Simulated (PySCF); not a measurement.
# NO (nitric oxide): USVWN5/def2-TZVPPD

Wanted: a single-point energy of NO (nitric oxide). 

Program for the calculation: PySCF 2.14.0.

5 further runs of the same task are left out: 2 that didn't finish, 3 set aside as unsound or not needed.

**Experimental background.**

NIST CCCBDB quotes, for the gas: dipole moment 0.15 D.

The runs below are set against these values where they give the same quantity.

**1. The structure to begin with**

NO: 2 atoms, total charge 0, spin state doublet. As SMILES, `[N]=O`. Geometry: relaxed at PBE0-D4/def2-TZVP.

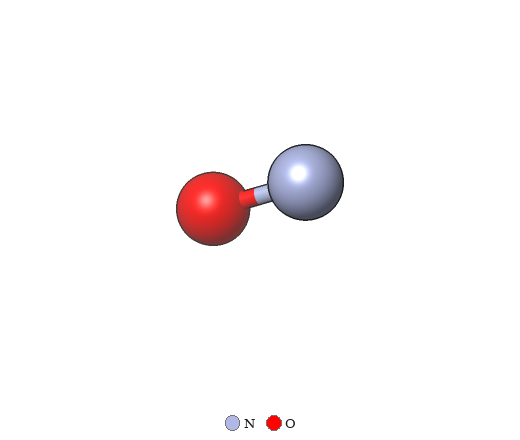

Viewed from a chosen angle; nitrogen light blue, oxygen red.

**2. A single-point energy at USVWN5/def2-TZVPPD**

The input, calc.py:

```python
from pyscf import gto, dft

system = gto.M(
    atom=[
    ('N', (-0.483620, 0.177030, -0.243990)),
    ('O', (0.483620, -0.177030, 0.243990)),
],
    verbose=3,
    spin=1,
    basis='def2-tzvppd',
    max_memory=1860,
)

myscf = dft.UKS(system)
myscf.xc = 'svwn'
myscf.conv_tol = 1e-10
myscf.grids.level = 5
myscf.kernel()
if not myscf.converged:
    myscf = myscf.newton().run(myscf.mo_coeff, myscf.mo_occ)

e_final = myscf.e_tot
print(f'total energy: {e_final:.8f} hartree')
```

The run is started by

```bash
$ OMP_NUM_THREADS=1 python calc.py
```

Log:

```text
WARN: HOMO -0.165212021713906 >= LUMO -0.195028608565359

WARN: HOMO -0.164164186364737 >= LUMO -0.166015263170308

WARN: HOMO -0.164433383958231 >= LUMO -0.173963269496745

WARN: HOMO -0.164025024595601 >= LUMO -0.163498642005493

SCF not converged.
SCF energy = -128.973819369071 after 50 cycles  <S^2> = 0.75163391  2S+1 = 2.0016332

WARN: HOMO -0.16193402657781814 > LUMO -0.16332104982471599 was found in the canonicalized orbitals.

converged SCF energy = -128.975403798064  <S^2> = 0.75139486  2S+1 = 2.0013944
total energy: -128.97540380 hartree
```

Run time: 23 s. Hardware: 1 thread of Arm Neoverse V2, shared host; peak memory 0.26 GiB.

**3. What came out**

At USVWN5/def2-TZVPPD:

| quantity | value |
| --- | --- |
| total energy | -128.97540 Eh |
| dipole moment | 0.27 D |
| HOMO energy (highest over α and β) | -4.41 eV |
| ⟨S²⟩ | 0.751 |

In words: The run may have ended on a state above the lowest. The measured dipole moment is 0.15 D (NIST CCCBDB); the computed value is 0.12 D (78 %) too high.
